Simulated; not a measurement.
# Where V_B puts its levels in the gap of BP (F-43m)

Charge states of V_B in BP (F-43m), set against the band edges. Model: a cell of 54 host atoms with 1 B taken out.

Calculated with an electronic-structure code; place-levels on r2SCAN runs: charge-transition levels and formation energies with image-charge correction and potential alignment at the atomic sites; PAW set soft_1.

### Step 1. The starting structure

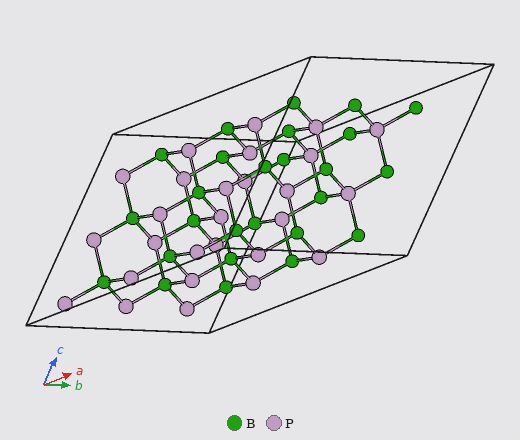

The cell as given, from a free direction (boron green, phosphorus pink).

The cell holds 53 atoms: 26 B and 27 P. Cell: a = 9.767 Å, b = 9.767 Å, c = 9.767 Å, α = 60.0°, β = 60.0°, γ = 60.0°. It derives from BP (space group F-43m). Nearest the centre at fractional (0.667, 0.333, 0.667): P40 at 1.99 Å, P22 at 1.99 Å, P24 at 1.99 Å, P28 at 1.99 Å, B9 at 3.26 Å, B25 at 3.26 Å, B29 at 3.26 Å, B5 at 3.26 Å.

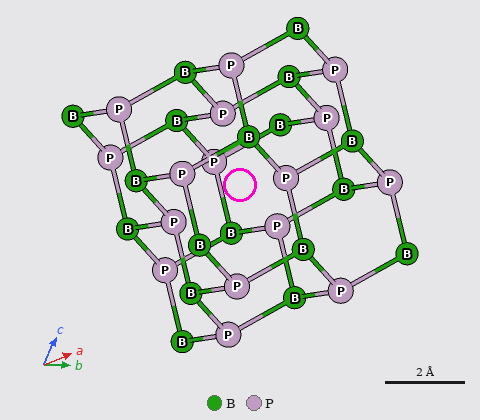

The atoms within 5 Å of the centre. A ring marks the centre wherever it is empty.

Screening for the image-charge correction: ε∞ = 9.31, ε0 = 9.42, computed on the host (DFPT, PBEsol, on the r2SCAN cell), and a cell off the functional's own equilibrium shifts the ionic part.

The relaxed host is scaled by +1.5 % along all axes; the dielectric constants are those of the unstrained host.

The cell's shortest repeat is 9.8 Å.

### Step 2. What was run first

Levels follow from differences of total energies between charge states, each relaxed by itself.

Random displacements of about 0.05 Å break the site symmetry at the start, so that the relaxation can reach a distorted minimum if there is one. Forces are taken on a 2×2×2 shifted mesh. The cell holds 3 electrons more than the neutral one, with a uniform background that keeps it neutral on the whole.

The sampling was tested on the host first: at the k-points planned (1x1x1 shifted 0.25 0.25 0.25) its energy lies 0.146 eV an atom from the dense-mesh value, so the final energies take a denser sampling.

One of the inputs; charge, spin and start change from state to state.

Input file qm3.relax/input.yaml:

```yaml
crystal:
  lattice:
    - [0.0, 6.90662457, 6.90662457]
    - [6.90662457, 0.0, 6.90662457]
    - [6.90662457, 6.90662457, 0.0]
  atoms:
    - { symbol: B, position: [0.0, 0.0, 0.0] }
    - { symbol: P, position: [0.25, 0.25, 0.25] }
[... 2 atom lines left out ...]
    - { symbol: B, position: [0.0, 0.0, 0.66666667] }
[... 3 atom lines left out ...]
    - { symbol: B, position: [0.0, 0.33333333, 0.33333333] }
    - { symbol: P, position: [0.25, 0.58333333, 0.58333333] }
    - { symbol: B, position: [0.0, 0.33333333, 0.66666667] }
    - { symbol: P, position: [0.25, 0.58333333, 0.91666667] }
[... 9 atom lines left out ...]
    - { symbol: P, position: [0.58333333, 0.25, 0.58333333] }
[... 1 atom line left out ...]
    - { symbol: P, position: [0.58333333, 0.25, 0.91666667] }
    - { symbol: B, position: [0.33333333, 0.33333333, 0.0] }
[... 2 atom lines left out ...]
    - { symbol: P, position: [0.58333333, 0.58333333, 0.58333333] }
    - { symbol: B, position: [0.33333333, 0.33333333, 0.66666667] }
    - { symbol: P, position: [0.58333333, 0.58333333, 0.91666667] }
[... 4 atom lines left out ...]
    - { symbol: B, position: [0.33333333, 0.66666667, 0.66666667] }
[... 1 atom line left out ...]
    - { symbol: B, position: [0.66666667, 0.0, 0.0] }
[... 2 atom lines left out ...]
    - { symbol: P, position: [0.91666667, 0.25, 0.58333333] }
    - { symbol: B, position: [0.66666667, 0.0, 0.66666667] }
    - { symbol: P, position: [0.91666667, 0.25, 0.91666667] }
    - { symbol: B, position: [0.66666667, 0.33333333, 0.0] }
[... 1 atom line left out ...]
    - { symbol: B, position: [0.66666667, 0.33333333, 0.33333333] }
[... 4 atom lines left out ...]
    - { symbol: B, position: [0.66666667, 0.66666667, 0.33333333] }
[... 1 atom line left out ...]
    - { symbol: B, position: [0.66666667, 0.66666667, 0.66666667] }
    - { symbol: P, position: [0.91666667, 0.91666667, 0.91666667] }
  host:
    repeats: [3, 3, 3]
    atoms:
      - { symbol: B, position: [0.0, 0.0, 0.0] }
      - { symbol: P, position: [0.75, 0.75, 0.75] }
total_charge: -3
basis:
  ecutwfc: 500
  xc_grid: 2
hamiltonian:
  xc: r2scan
  pseudopotentials: { kind: paw, paw: { folder: soft_1 } }
kpoints:
  mp_grid: { grid: [2, 2, 2], shift: [0.5, 0.5, 0.5] }
scf:
  occupations: { method: fixed }
  max_iter: 100
output:
  forces: true
  charged_corrections:
    epsilon: 9.31
    static_epsilon: 9.42
    defect_position: [0.666667, 0.333333, 0.666667]
relax:
  f_tol: 0.02
  max_steps: 80
  random_displacement: { amplitude: 0.05, seed: 6613 }
checkpoint:
  write: "../qm3.relax.run"
  compress: false
  write_wavefunctions: true
  write_every: 100000
```

Run with:

```console
$ dft run input.yaml --threads 4 --pin off --max-ram 7536MiB --backend cpu --events-out ev --progress --plain --runs-dir out
```

The run of this state that the levels use, under r2SCAN:

Input file qm3.point/input.yaml:

```yaml
crystal:
  checkpoint: "../qm3.relax.run"
  host: checkpoint
total_charge: -3
basis:
  ecutwfc: 500
  xc_grid: 2
hamiltonian:
  xc: r2scan
  pseudopotentials: { kind: paw, paw: { folder: soft_1 } }
kpoints:
  mp_grid: { grid: [2, 2, 2], shift: [0.5, 0.5, 0.5] }
scf:
  occupations: { method: fixed }
  max_iter: 100
output:
  forces: true
  eigenvalues: true
  charged_corrections:
    epsilon: 9.31
    static_epsilon: 9.42
    defect_position: [0.666667, 0.333333, 0.666667]
  eigenstates: { localisation: true }
  populations: true
checkpoint:
  read: "../qm3.relax.run"
  write: "../qm3.point.run"
  compress: false
  write_wavefunctions: false
  write_every: 100000
```

Relaxations under r2SCAN at a 2×2×2 shifted mesh; times on 4 threads of Arm Neoverse V1, shared host:

| charge | moment (μB) | occupations | outcome | steps | largest displacement against the far atoms (Å) | time |
| --- | --- | --- | --- | --- | --- | --- |
| −3 | 0 | fixed | converged | 5 | 0.07 | 2.4 min |
| −2 | 1 | fixed | converged | 5 | 0.04 | 7.6 min |
| −1 | 0 | fixed | converged | 7 | 0.06 | 3.4 min |
| 0 | 1 | fixed | converged | 9 | 0.07 | 8 min |
| +1 | 0 | fixed | converged | 5 | 0.15 | 2.3 min |
| −3 | 2 | fixed | converged | 7 | 0.04 | 9.1 min |
| −1 | 2 | fixed | converged | 6 | 0.04 | 6.3 min |
| +1 | 2 | fixed | converged | 5 | 0.12 | 5.7 min |

Single points under r2SCAN at a 2×2×2 shifted mesh; times on 4 threads of Arm Neoverse V1, shared host:

| charge | moment (μB) | occupations | outcome | time |
| --- | --- | --- | --- | --- |
| −3 | 0 | fixed | converged | 24 s |
| −2 | 1 | fixed | converged | 55 s |
| −1 | 0 | fixed | converged | 27 s |
| 0 | 1 | fixed | converged | 54 s |
| +1 | 0 | fixed | converged | 27 s |
| −3 | 2 | fixed | converged | 55 s |
| −1 | 2 | fixed | converged | 62 s |
| +1 | 2 | fixed | converged | 55 s |

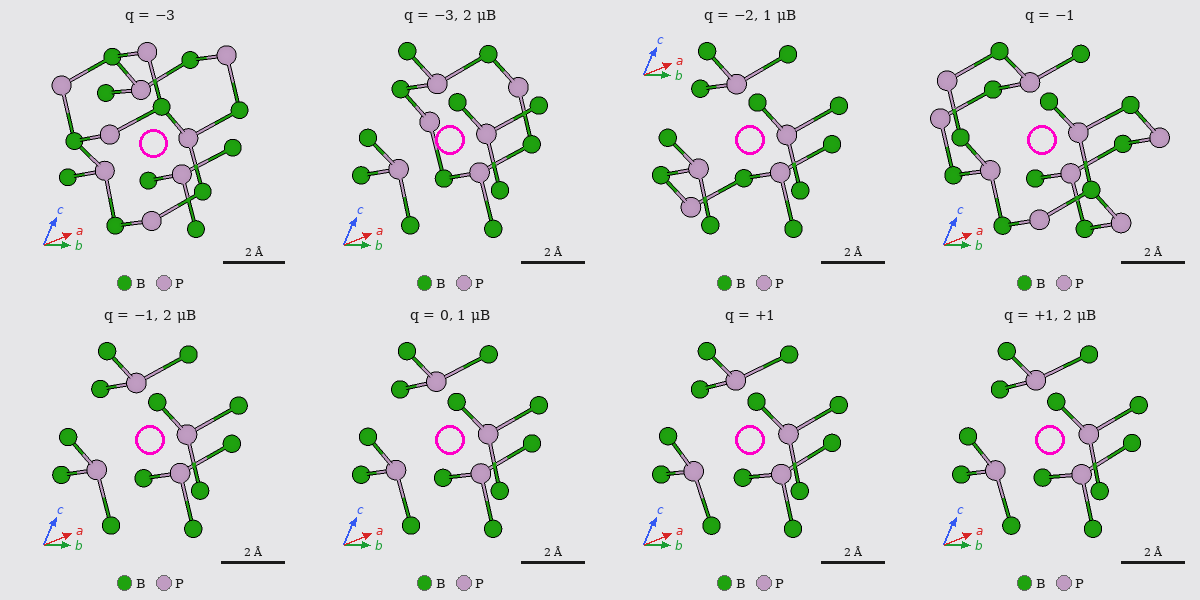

The structures near the centre after relaxation with r2SCAN, by charge. A ring marks the centre wherever it is empty.

Distances (Å) from the ideal centre to the nearest atoms after relaxation with r2SCAN:

| charge | moment (μB) | 1. | 2. | 3. | 4. | 5. | 6. |
| --- | --- | --- | --- | --- | --- | --- | --- |
| −3 | 0 | P 1.92 | P 1.94 | P 1.94 | P 1.95 | B 3.24 | B 3.24 |
| −3 | 2 | P 1.97 | P 1.97 | P 1.98 | P 1.98 | B 3.23 | B 3.23 |
| −2 | 1 | P 1.96 | P 1.98 | P 1.98 | P 1.98 | B 3.23 | B 3.24 |
| −1 | 0 | P 1.99 | P 2.01 | P 2.01 | P 2.02 | B 3.20 | B 3.22 |
| −1 | 2 | P 2.01 | P 2.02 | P 2.02 | P 2.03 | B 3.24 | B 3.24 |
| 0 | 1 | P 2.05 | P 2.06 | P 2.06 | P 2.07 | B 3.23 | B 3.24 |
| +1 | 0 | P 2.09 | P 2.10 | P 2.10 | P 2.14 | B 3.24 | B 3.24 |
| +1 | 2 | P 2.09 | P 2.10 | P 2.11 | P 2.11 | B 3.24 | B 3.24 |

[end of part 1 of 2]

[Logs are printed without paths, hosts, clocks, repeated set-up lines and the standing remarks that a program may print on its own settings, such as how far it seeks lower states.]

[Hosts, paths, dates, database ids (printed as entryN), source tags and the programs' standing remarks are cut or masked in the printed files.]

[Where a table of states has a column of steps, it counts the stored structures, which are thinned; the runs took as many ionic steps or more.]

[A defect's name tells the site on which it was built; relaxed atoms can leave that site.]

[For some hosts the program warned that the k-mesh of the response run may be too coarse for force constants and the static dielectric constant; such warnings are not shown here.]
